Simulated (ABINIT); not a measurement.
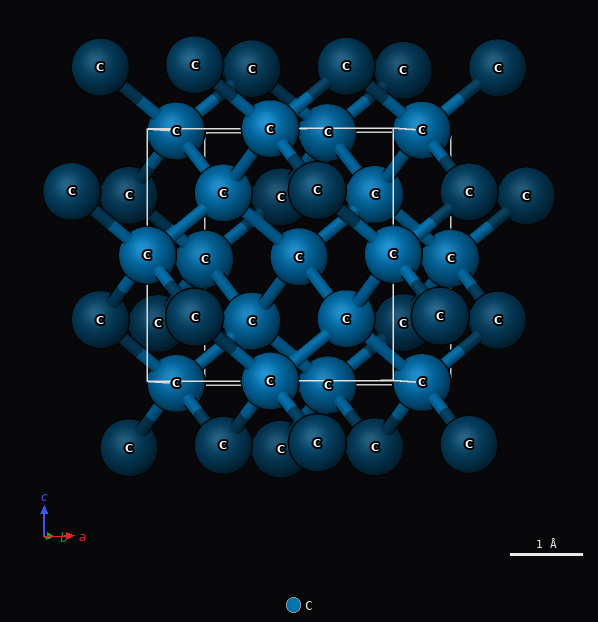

**Figure 1.** The structure as given in the input (ball-and-stick view of the cell 4 times as large as that of the calculation, set on its symmetry axes, seen at an oblique angle; neighbours outside the cell are drawn fainter). Near neighbours in the crystal (not all of them lie inside the picture): C has 4 C at 1.53 Å.

Phonon calculation, with input and output: C (part 1 of 3)

The run: phonon calculation of C (2 atoms in the cell). Method and program: Kohn-Sham DFT of a periodic cell, LDA, PseudoDojo NC SR LDA v0.4.1 standard, no spin polarisation (ABINIT 10.8.3).

The structure derives from an entry of the Crystallography Open Database.

### Input file
```
# Datasets
ndtset 3

# Pseudopotentials
pp_dirpath "./"
pseudos "C.upf"

# Structure
acell 2.5015046342 2.5015046342 2.5015046342 Angstrom
rprim
     0.0000000000     0.7071067812     0.7071067812
     0.7071067812     0.0000000000     0.7071067812
     0.7071067812     0.7071067812     0.0000000000
ntypat 1
znucl 6
natom 2
typat 1 1
chkprim 0
chksymtnons 0
tolsym 1.0e-6
xred
            3/4            3/4            3/4
            1/2            1/2            1/2

# Plane-wave basis
ecut 1115.666836 eV
ecutsm 0.5

# k points
ngkpt 6 6 6
nshiftk 4
shiftk
     0.5000000000     0.5000000000     0.5000000000
     0.5000000000     0.0000000000     0.0000000000
     0.0000000000     0.5000000000     0.0000000000
     0.0000000000     0.0000000000     0.5000000000

# Exchange and correlation
ixc 7

# Bands and occupations
nband 4
occopt 1

# SCF cycle
nstep 80
diemac 6.0

# Output
prteig 0
prtebands 0
prtwf 0
prtden 0
prtpot 0

# Dataset 1: ground state
kptopt1 1
tolvrs1 1.0e-15
prtwf1 1

# Dataset 2: derivatives of the wave functions by k
iscf2 -3
rfelfd2 2
rfdir2 1 1 1
getwfk2 1
kptopt2 2
nqpt2 1
qpt2 0.0 0.0 0.0
tolwfr2 1.0e-18
prtwf2 1

# Dataset 3: response at q = 0 to electric field, atomic displacements
rfelfd3 3
rfphon3 1
rfatpol3 1 2
rfdir3 1 1 1
getwfk3 1
getddk3 2
kptopt3 2
nqpt3 1
qpt3 0.0 0.0 0.0
tolvrs3 1.0e-10
```

### File mrgddb.in
```
merged_DDB
C
2
runo_DS1_DDB
runo_DS3_DDB
```

### File anaddb.abi
```
ddb_filepath "merged_DDB"
output_file "anaddb.abo"
outdata_prefix "ana"
asr 1
chneut 1
dipdip 1
dieflag 1
enunit 0
nfreq 1
frmin 0.0
frmax 0.0
eivec 1
nph1l 1
qph1l 0.0 0.0 0.0 1.0
nph2l 3
qph2l
  1.0 0.0 0.0 0.0
  0.0 1.0 0.0 0.0
  0.0 0.0 1.0 0.0
```

Run on 1 thread of AMD EPYC (Zen 3), 189 GiB of memory available, shared host.

Launch command:
```bash
abinit run.abi > log 2>&1
mrgddb < mrgddb.in > mrgddb.log 2>&1
anaddb anaddb.abi > anaddb.log 2>&1
```

### What the program printed
```
.Version 10.8.3 of ABINIT
 DATASET    1 : space group Fd -3 m (#227); Bravais cF (face-center cubic)
================================================================================
 Values of the parameters that define the memory need for DATASET  1.
     intxc =       0    ionmov =       0      iscf =       7    lmnmax =       4
     lnmax =       4     mgfft =      30  mpssoang =       2    mqgrid =    3001
     natom =       2  nloc_mem =       1    nspden =       1   nspinor =       1
    nsppol =       1      nsym =      48    n1xccc =    2501    ntypat =       1
    occopt =       1   xclevel =       1
       mpw =         950          nfft =       27000          nkpt =          28
================================================================================
================================================================================

 DATASET    2 : space group Fd -3 m (#227); Bravais cF (face-center cubic)
================================================================================
 Values of the parameters that define the memory need for DATASET  2 (RF).
     intxc =       0      iscf =      -3    lmnmax =       4     lnmax =       4
     mgfft =      30  mpssoang =       2    mqgrid =    3001     natom =       2
  nloc_mem =       1    nspden =       1   nspinor =       1    nsppol =       1
      nsym =      48    n1xccc =    2501    ntypat =       1    occopt =       1
   xclevel =       1
      nfft =       27000          nkpt =         432
================================================================================
================================================================================

 DATASET    3 : space group Fd -3 m (#227); Bravais cF (face-center cubic)
================================================================================
 Values of the parameters that define the memory need for DATASET  3 (RF).
     intxc =       0      iscf =       7    lmnmax =       4     lnmax =       4
     mgfft =      30  mpssoang =       2    mqgrid =    3001     natom =       2
  nloc_mem =       1    nspden =       1   nspinor =       1    nsppol =       1
      nsym =      48    n1xccc =    2501    ntypat =       1    occopt =       1
   xclevel =       1
      nfft =       27000          nkpt =         432
================================================================================
================================================================================

--------------------------------------------------------------------------------
------------- Echo of variables that govern the present computation ------------
--------------------------------------------------------------------------------
 -outvars: echo values of preprocessed input variables --------
            acell      4.7271586613E+00  4.7271586613E+00  4.7271586613E+00 Bohr
              amu      1.20110000E+01
          chkprim           0
      chksymtnons           0
           diemac      6.00000000E+00
             ecut      4.10000000E+01 Hartree
           ecutsm      5.00000000E-01 Hartree
           getddk1          0
           getddk2          0
           getddk3          2
           getwfk1          0
           getwfk2          1
           getwfk3          1
             iscf1          7
             iscf2         -3
             iscf3          7
              ixc           7
           jdtset        1    2    3
                       outvar_i_n : Printing only first  50 k-points.
           kptopt1          1
           kptopt2          2
           kptopt3          2
         kptrlatt        6   -6    6     -6    6    6     -6   -6    6
          kptrlen      4.01112713E+01
            natom           2
            nband1          4
            nband2          4
            nband3          4
           ndtset           3
            ngfft          30      30      30
             nkpt1         28
             nkpt2        432
             nkpt3        432
             nqpt1          0
             nqpt2          1
             nqpt3          1
            nstep          80
             nsym          48
           ntypat           1
        optdriver1          0
        optdriver2          1
        optdriver3          1
           prtden           0
        prtebands           0
           prteig           0
            prtwf1          1
            prtwf2          1
            prtwf3          0
           rfelfd1          0
           rfelfd2          2
           rfelfd3          3
           rfphon1          0
           rfphon2          0
           rfphon3          1
            rprim      0.0000000000E+00  7.0710678120E-01  7.0710678120E-01
                       7.0710678120E-01  0.0000000000E+00  7.0710678120E-01
                       7.0710678120E-01  7.0710678120E-01  0.0000000000E+00
           shiftk      5.00000000E-01  5.00000000E-01  5.00000000E-01
          spgroup         227
           tolsym      1.00000000E-06
           tolvrs1     1.00000000E-15
           tolvrs2     0.00000000E+00
           tolvrs3     1.00000000E-10
           tolwfr1     0.00000000E+00
           tolwfr2     1.00000000E-18
           tolwfr3     0.00000000E+00
            typat      1  1
                       outvars : Printing only first  50 k-points.
           xangst      2.6532463351E+00  2.6532463351E+00  2.6532463351E+00
                       1.7688308900E+00  1.7688308900E+00  1.7688308900E+00
            xcart      5.0139089178E+00  5.0139089178E+00  5.0139089178E+00
                       3.3426059452E+00  3.3426059452E+00  3.3426059452E+00
             xred      7.5000000000E-01  7.5000000000E-01  7.5000000000E-01
                       5.0000000000E-01  5.0000000000E-01  5.0000000000E-01
            znucl        6.00000

================================================================================

 chkinp: Checking input parameters for consistency, jdtset=   1.

 chkinp: Checking input parameters for consistency, jdtset=   2.

 chkinp: Checking input parameters for consistency, jdtset=   3.

================================================================================
== DATASET  1 ==================================================================

--- !DatasetInfo
iteration_state: {dtset: 1, }
dimensions: {natom: 2, nkpt: 28, mband: 4, nsppol: 1, nspinor: 1, nspden: 1, mpw: 950, }
cutoff_energies: {ecut:  41.0, pawecutdg:  -1.0, }
electrons: {nelect:   8.00000000E+00, charge:   0.00000000E+00, occopt:   1.00000000E+00, tsmear:   1.00000000E-02, }
meta: {optdriver: 0, ionmov: 0, optcell: 0, iscf: 7, paral_kgb: 0, }
...

 Exchange-correlation functional for the present dataset will be:
  LDA: Perdew-Wang 92 LSD fit to Ceperley-Alder data - ixc=7
  J.P.Perdew and Y.Wang, PRB 45, 13244 (1992)

 Real(R)+Recip(G) space primitive vectors, cartesian coordinates (Bohr,Bohr^-1):
 R(1)=  0.0000000  3.3426059  3.3426059  G(1)= -0.1495839  0.1495839  0.1495839
 R(2)=  3.3426059  0.0000000  3.3426059  G(2)=  0.1495839 -0.1495839  0.1495839
 R(3)=  3.3426059  3.3426059  0.0000000  G(3)=  0.1495839  0.1495839 -0.1495839
 Unit cell volume ucvol=  7.4693969E+01 bohr^3
 Angles (23,13,12)=  6.00000000E+01  6.00000000E+01  6.00000000E+01 degrees

 getcut: wavevector=  0.0000  0.0000  0.0000  ngfft=  30  30  30
         ecut(hartree)=     41.000   => boxcut(ratio)=   2.20417

 getcut : COMMENT -
  Note that boxcut > 2.2 ; recall that boxcut=Gcut(box)/Gcut(sphere) = 2
  is sufficient for exact treatment of convolution.
  Such a large boxcut is a waste : you could raise ecut
  e.g. ecut=   49.798463 Hartrees makes boxcut=2

--- Pseudopotential description ------------------------------------------------
- pspini: atom type   1  psp file is ./C.upf
   6.00000   4.00000  180309                  znucl, zion, pspdat
12 -1012 1 -1 1234                            pspcod,pspxc,lmax,lloc,mmax
     nproj     2     2

   6.96164805E+01                                ecore*ucvol(ha*bohr**3)
--------------------------------------------------------------------------------

================================================================================

--- !BeginCycle
iteration_state: {dtset: 1, }
solver: {iscf: 7, nstep: 80, nline: 4, wfoptalg: 0, }
tolerances: {tolvrs: 1.00E-15, }
...

     iter   Etot(hartree)      deltaE(h)  residm     vres2
 ETOT  1  -12.045365840557    -1.205E+01 1.770E-01 8.040E+01
 ETOT  2  -12.064310016155    -1.894E-02 2.304E-05 6.967E-01
 ETOT  3  -12.064409020971    -9.900E-05 9.481E-07 3.911E-03
 ETOT  4  -12.064409379909    -3.589E-07 4.730E-08 6.434E-06
 ETOT  5  -12.064409380661    -7.514E-10 4.510E-10 1.620E-08
 ETOT  6  -12.064409380670    -9.534E-12 1.195E-11 4.780E-12
 ETOT  7  -12.064409380670    -1.368E-13 2.981E-13 4.846E-13
 ETOT  8  -12.064409380670    -1.279E-13 8.620E-15 2.422E-15
 ETOT  9  -12.064409380670    -2.132E-14 2.264E-16 1.421E-16

 At SCF step    9       vres2   =  1.42E-16 < tolvrs=  1.00E-15 =>converged.

 Cartesian components of stress tensor (hartree/bohr^3)
  sigma(1 1)= -8.46600514E-07  sigma(3 2)=  0.00000000E+00
  sigma(2 2)= -8.46600514E-07  sigma(3 1)=  0.00000000E+00
  sigma(3 3)= -8.46600514E-07  sigma(2 1)=  0.00000000E+00

--- !ResultsGS
iteration_state: {dtset: 1, }
comment   : Summary of ground state results
lattice_vectors:
- [  0.0000000,   3.3426059,   3.3426059, ]
- [  3.3426059,   0.0000000,   3.3426059, ]
- [  3.3426059,   3.3426059,   0.0000000, ]
lattice_lengths: [   4.72716,    4.72716,    4.72716, ]
lattice_angles: [ 60.000,  60.000,  60.000, ] # degrees, (23, 13, 12)
lattice_volume:   7.4693969E+01
convergence: {deltae: -2.132E-14, res2:  1.421E-16, residm:  2.264E-16, diffor: null, }
etotal    :  -1.20644094E+01
entropy   :   0.00000000E+00
fermie    :   3.70200912E-01
cartesian_stress_tensor: # hartree/bohr^3
- [ -8.46600514E-07,   0.00000000E+00,   0.00000000E+00, ]
- [  0.00000000E+00,  -8.46600514E-07,   0.00000000E+00, ]
- [  0.00000000E+00,   0.00000000E+00,  -8.46600514E-07, ]
pressure_GPa:   2.4908E-02
xred      :
- [  7.5000E-01,   7.5000E-01,   7.5000E-01,  C]
- [  5.0000E-01,   5.0000E-01,   5.0000E-01,  C]
cartesian_forces: # hartree/bohr
- [ -0.00000000E+00,  -0.00000000E+00,  -0.00000000E+00, ]
- [ -0.00000000E+00,  -0.00000000E+00,  -0.00000000E+00, ]
force_length_stats: {min:   0.00000000E+00, max:   0.00000000E+00, mean:   0.00000000E+00, }
...

 Integrated electronic density in atomic spheres:
 ------------------------------------------------
 Atom  Sphere_radius  Integrated_density
    1        2.00000          4.74285057
    2        2.00000          4.75737672
================================================================================

 ----iterations are completed or convergence reached----

 Mean square residual over all n,k,spin=   39.595E-19; max=  22.637E-17
 reduced coordinates (array xred) for    2 atoms
       0.750000000000      0.750000000000      0.750000000000
       0.500000000000      0.500000000000      0.500000000000
 rms dE/dt=  0.0000E+00; max dE/dt=  0.0000E+00; dE/dt below (all hartree)
    1       0.000000000000      0.000000000000      0.000000000000
    2       0.000000000000      0.000000000000      0.000000000000

 cartesian coordinates (angstrom) at end:
    1      2.65324633506907     2.65324633506907     2.65324633506907
    2      1.76883089004604     1.76883089004604     1.76883089004604

 cartesian forces (hartree/bohr) at end:
    1     -0.00000000000000    -0.00000000000000    -0.00000000000000
    2     -0.00000000000000    -0.00000000000000    -0.00000000000000
 frms,max,avg= 0.0000000E+00 0.0000000E+00   0.000E+00  0.000E+00  0.000E+00 h/b

 cartesian forces (eV/Angstrom) at end:
    1     -0.00000000000000    -0.00000000000000    -0.00000000000000
    2     -0.00000000000000    -0.00000000000000    -0.00000000000000
 frms,max,avg= 0.0000000E+00 0.0000000E+00   0.000E+00  0.000E+00  0.000E+00 e/A
 length scales=  4.727158661327  4.727158661327  4.727158661327 bohr
              =  2.501504634200  2.501504634200  2.501504634200 angstroms
 Fermi (or HOMO) energy (hartree) =   0.37020   Average Vxc (hartree)=  -0.50868
 Eigenvalues (hartree) for nkpt=  28  k points:
 kpt#   1, nband=  4, wtk=  0.02778, kpt= -0.0833 -0.1667  0.0000 (reduced coord)
  -0.38806    0.27485    0.31757    0.34780
 prteigrs : prtvol=0 or 1, do not print more k-points.

--- !EnergyTerms
iteration_state     : {dtset: 1, }
comment             : Components of total free energy in Hartree
kinetic             :  8.60605084965323E+00
hartree             :  9.44631175603819E-01
xc                  : -4.35417134372986E+00
Ewald energy        : -1.28924512967484E+01
psp_core            :  9.32022773413996E-01
local_psp           : -4.63139941028617E+00
non_local_psp       : -6.69092128577036E-01
total_energy        : -1.20644093806704E+01
total_energy_eV     : -3.28289303487060E+02
band_energy         :  3.91207165945013E-01
...

 Cartesian components of stress tensor (hartree/bohr^3)
  sigma(1 1)= -8.46600514E-07  sigma(3 2)=  0.00000000E+00
  sigma(2 2)= -8.46600514E-07  sigma(3 1)=  0.00000000E+00
  sigma(3 3)= -8.46600514E-07  sigma(2 1)=  0.00000000E+00

-Cartesian components of stress tensor (GPa)         [Pressure=  2.4908E-02 GPa]
- sigma(1 1)= -2.49078471E-02  sigma(3 2)=  0.00000000E+00
- sigma(2 2)= -2.49078471E-02  sigma(3 1)=  0.00000000E+00
- sigma(3 3)= -2.49078471E-02  sigma(2 1)=  0.00000000E+00

================================================================================
== DATASET  2 ==================================================================

--- !DatasetInfo
iteration_state: {dtset: 2, }
dimensions: {natom: 2, nkpt: 432, mband: 4, nsppol: 1, nspinor: 1, nspden: 1, mpw: 950, }
cutoff_energies: {ecut:  41.0, pawecutdg:  -1.0, }
electrons: {nelect:   8.00000000E+00, charge:   0.00000000E+00, occopt:   1.00000000E+00, tsmear:   1.00000000E-02, }
meta: {optdriver: 1, rfelfd: 2, }
...

 mkfilename : getwfk/=0, take file _WFK from output of DATASET   1.

 Exchange-correlation functional for the present dataset will be:
  LDA: Perdew-Wang 92 LSD fit to Ceperley-Alder data - ixc=7
  J.P.Perdew and Y.Wang, PRB 45, 13244 (1992)

 Real(R)+Recip(G) space primitive vectors, cartesian coordinates (Bohr,Bohr^-1):
 R(1)=  0.0000000  3.3426059  3.3426059  G(1)= -0.1495839  0.1495839  0.1495839
 R(2)=  3.3426059  0.0000000  3.3426059  G(2)=  0.1495839 -0.1495839  0.1495839
 R(3)=  3.3426059  3.3426059  0.0000000  G(3)=  0.1495839  0.1495839 -0.1495839
 Unit cell volume ucvol=  7.4693969E+01 bohr^3
 Angles (23,13,12)=  6.00000000E+01  6.00000000E+01  6.00000000E+01 degrees
 setup1 : take into account q-point for computing boxcut.

 getcut: wavevector=  0.0000  0.0000  0.0000  ngfft=  30  30  30
         ecut(hartree)=     41.000   => boxcut(ratio)=   2.20417

 getcut : COMMENT -
  Note that boxcut > 2.2 ; recall that boxcut=Gcut(box)/Gcut(sphere) = 2
  is sufficient for exact treatment of convolution.
  Such a large boxcut is a waste : you could raise ecut
  e.g. ecut=   49.798463 Hartrees makes boxcut=2

--------------------------------------------------------------------------------

 ==>  initialize data related to q vector <==
```

Hardware: one thread of AMD EPYC (Zen 3). The machine was shared.
